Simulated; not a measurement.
# Single-point calculation, with input and output: GeH$_{4}$

The run: single-point calculation of GeH$_{4}$. Method and program: RKS BLYP-D4/def2-TZVPP.

The geometry comes from this level: PBE0-D4/def2-TZVP.

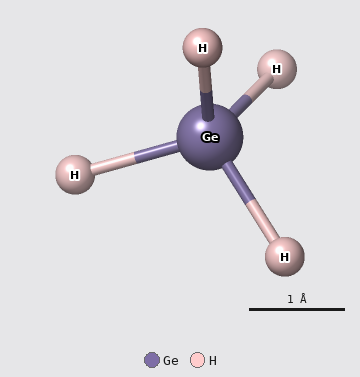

Fig. 1: The input geometry (ball-and-stick view, seen at an oblique angle). Sticks mark near contacts. Bond lengths as drawn: Ge–H 1.53 Å.

Input:
```yaml
crystal:
  periodic: [false, false, false]
  atoms:
    - {symbol: Ge, position_ang: [-1.017309, 0.645412, -0.859522]}
    - {symbol: H, position_ang: [0.110478, -0.180587, -1.491613]}
    - {symbol: H, position_ang: [-1.931198, -0.277502, -0.042983]}
    - {symbol: H, position_ang: [-0.414156, 1.713491, 0.061957]}
    - {symbol: H, position_ang: [-1.834332, 1.326179, -1.965312]}
basis:
  gaussian: {orbitals: def2-TZVPP}
hamiltonian: {xc: {name: BLYP}, dispersion: d4}
```

Machine: 4 threads of Arm Neoverse V1, 23 GiB of memory available, shared host.

Launch command:
```bash
dft run in.yaml --threads 4 --pin off --events-out ev --progress --plain --max-ram 9574MiB
```

Log:
```
Functional definition: BLYP
  name "BLYP"
  cite "Becke, Phys. Rev. A 38, 3098 (1988) doi:10.1103/PhysRevA.38.3098"
  cite "Lee, Yang & Parr, Phys. Rev. B 37, 785 (1988) doi:10.1103/PhysRevB.37.785"
  parameter beta = 0.0042
  parameter a = 0.04918
  parameter b = 0.132
  parameter c = 0.2533
  parameter d = 0.349
  exchange = b88_x(beta = beta)
  correlation = lyp_c(a = a, b = b, c = c, d = d)
594 factors; their error is unknown
mean field evaluation 1: about -56583.1819 eV, gradient 2.8e1 eV
mean field evaluation 2: about -56583.6504 eV, gradient 3.0e1 eV
mean field evaluation 4: about -56584.2426 eV, gradient 6.1e-1 eV
mean field evaluation 8: about -56584.2345 eV, gradient 4.7e-4 eV
mean field -56584.23448466 eV, -2079.4322631395 hartree, gradient 3.1e-5 eV, S^2 0.000000; 0 other end points of the search recorded, 0 dependent functions left out
reference -56584.23475907 eV, -2079.4322732241 hartree; 18, 18 occupied and 86, 86 virtual orbitals, 594 factors
Total energy: -56584.33356240 eV, -2079.4359041793 hartree
```

Key numbers:

| quantity | value |
| --- | --- |
| outcome | converged |
| total energy | −56584.3336 eV |
| mean-field energy | −56584.2348 eV |
| dispersion energy | −0.0988 eV |
| SCF solution under orbital rotations | stable |
| peak memory | 0.42 GiB |

Cost: the BLYP-D4/def2-TZVPP run behind this (5 atoms in its input) took 0.35 s (wall time) on 4 threads of Arm Neoverse V1. The machine was shared, and the program was a development build.
